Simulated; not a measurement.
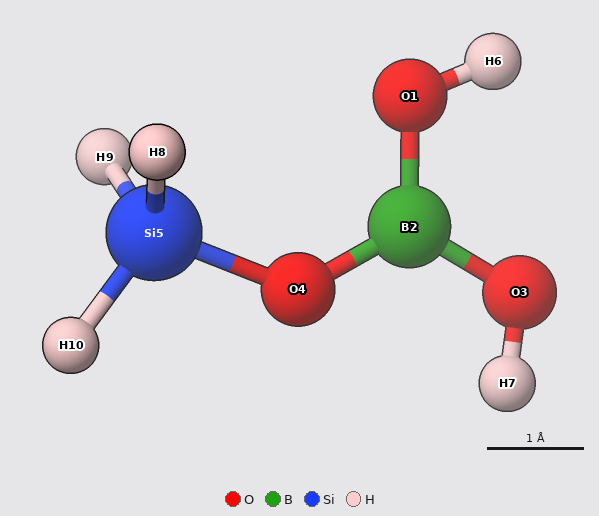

The structure as given in the input (ball-and-stick view, seen at a tilt; atoms are numbered from 1 in the order of the input).

BSiH5O3: single-point calculation

BSiH5O3, computed with RKS CAM-B3LYP-D4/def2-TZVPP.

The geometry comes from this level: PBE0-D4/def2-TZVP.

### The input
```yaml
crystal:
  periodic: [false, false, false]
  atoms:
    - {symbol: O, position_ang: [-0.910994, -0.508074, -1.338158]}
    - {symbol: B, position_ang: [0.362294, -0.195710, -0.959682]}
    - {symbol: O, position_ang: [1.376314, -0.262981, -1.872214]}
    - {symbol: O, position_ang: [0.603746, 0.180562, 0.329889]}
    - {symbol: Si, position_ang: [-0.434667, 0.338577, 1.605709]}
    - {symbol: H, position_ang: [-0.969803, -0.758467, -2.262659]}
    - {symbol: H, position_ang: [2.222768, -0.021458, -1.490314]}
    - {symbol: H, position_ang: [-1.472620, 1.358173, 1.313138]}
    - {symbol: H, position_ang: [-1.081120, -0.960103, 1.918867]}
    - {symbol: H, position_ang: [0.387181, 0.778482, 2.758324]}
basis:
  gaussian: {orbitals: def2-TZVPP}
hamiltonian: {xc: {name: CAM-B3LYP}, dispersion: d4}
output: {orbitals: {seedname: orbitals}}
```

Hardware: 4 threads of Arm Neoverse V1, 23 GiB of memory available, shared host.

Launch command:
```bash
dft run in.yaml --threads 4 --pin off --events-out ev --progress --plain --max-ram 10444MiB
```

### The program's output
```
Functional definition: CAM-B3LYP
  name "CAM-B3LYP"
  cite "Yanai, Tew & Handy, Chem. Phys. Lett. 393, 51 (2004) doi:10.1016/j.cplett.2004.06.011"
  cite "Iikura, Tsuneda, Yanai & Hirao, J. Chem. Phys. 115, 3540 (2001) doi:10.1063/1.1383587"
  cite "Becke, Phys. Rev. A 38, 3098 (1988) doi:10.1103/PhysRevA.38.3098"
  cite "Lee, Yang & Parr, Phys. Rev. B 37, 785 (1988) doi:10.1103/PhysRevB.37.785"
  cite "Vosko, Wilk & Nusair, Can. J. Phys. 58, 1200 (1980) doi:10.1139/p80-159"
  parameter alpha = 0.19
  parameter beta = 0.46
  parameter omega = 0.33/bohr
  parameter ac = 0.81
  # Exact exchange under (alpha + beta erf(omega r))/r, Becke's under what is left of 1/r.
  exchange = (1 - alpha - beta)*b88_x + beta*b88_x_sr(omega) + alpha*exact_x + beta*exact_x_lr(omega)
  correlation = (1 - ac)*vwn5_c + ac*lyp_c
1208 factors; their error is unknown
309 factors; integrals over basis functions are off by at most 1.4e-5 eV
mean field evaluation 1: about -14774.0612 eV, gradient 7.8e1 eV
mean field evaluation 2: about -14769.7002 eV, gradient 9.4e1 eV
mean field evaluation 4: about -14783.1687 eV, gradient 3.3e0 eV
mean field evaluation 8: about -14783.1842 eV, gradient 7.7e-2 eV
mean field evaluation 16: about -14783.2042 eV, gradient 3.5e-5 eV
mean field -14783.20419349 eV, -543.2727336949 hartree, gradient 3.5e-5 eV, S^2 0.000000; 0 other end points of the search recorded, 0 dependent functions left out
reference -14783.20432500 eV, -543.2727385278 hartree; 24, 24 occupied and 212, 212 virtual orbitals, 1208 factors
Total energy: -14783.35796356 eV, -543.2783846408 hartree
```

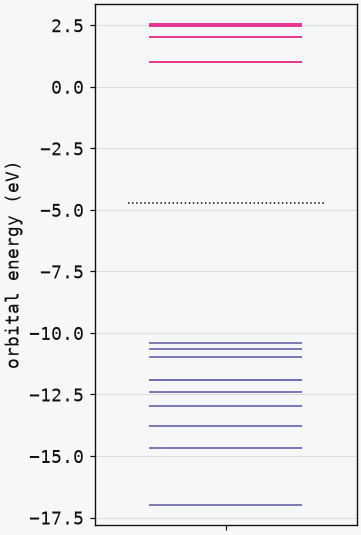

Orbital energies near the frontier; the dotted line parts filled from empty levels, and levels within 0.02 eV of each other stand side by side. Highest filled −10.39 eV, lowest empty 0.99 eV, 11.38 eV apart.

### Results in brief

```json
{"quantity": "outcome", "value": "converged"}
{"quantity": "total energy", "value": "−14783.3580 eV"}
{"quantity": "mean-field energy", "value": "−14783.2043 eV"}
{"quantity": "dispersion energy", "value": "−0.1536 eV"}
{"quantity": "SCF solution under orbital rotations", "value": "stable"}
{"quantity": "HOMO", "value": "−10.39 eV"}
{"quantity": "LUMO", "value": "0.99 eV"}
{"quantity": "wall time", "value": "2.9 s (CPU time 11 s)"}
{"quantity": "peak memory", "value": "0.58 GiB"}
```
